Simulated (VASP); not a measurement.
# Band structure of PbS by LDA, PBE and r²SCAN

Galena (PbS) in the cubic space group Fm3̄m, a = 5.931 Å. The same cell and path were run with LDA, PBE and r²SCAN in VASP. Each set has its zero at its own valence-band top.

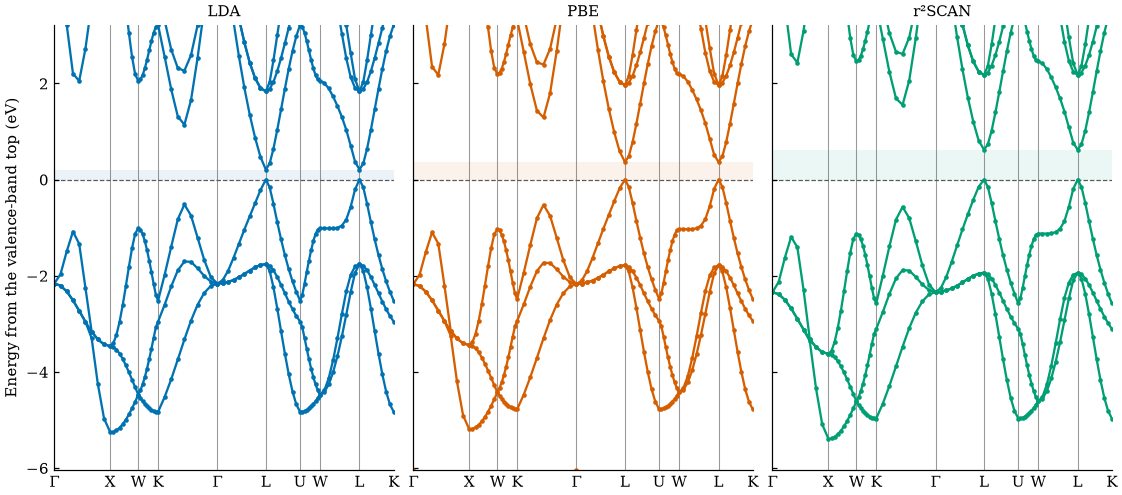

```
functional  gap on the path (eV)  smallest vertical gap (eV)  valence top  conduction bottom
       LDA                  0.21                        0.21            L                  L
       PBE                  0.37                        0.37            L                  L
    r²SCAN                  0.62                        0.62            L                  L
```

r²SCAN gives the widest gap on this path, 0.62 eV, and LDA the narrowest, 0.21 eV: 0.41 eV apart. Both band edges stay at the same points. Spin–orbit coupling is left out; with Pb in the crystal it would split and shift some of these bands, gaps included.

Unless a measurement is named, the values are calculated.

Run times and hardware (VASP, SCF and bands, PbS, 2 atoms, k-mesh 6×6×6, cutoff 350 eV), all on 4 MPI ranks of Intel Xeon Platinum 8488C (Sapphire Rapids), shared host:

| level | wall time |
| --- | --- |
| LDA | 17 s |
| PBE | 18 s |
| r2SCAN | 49 s |
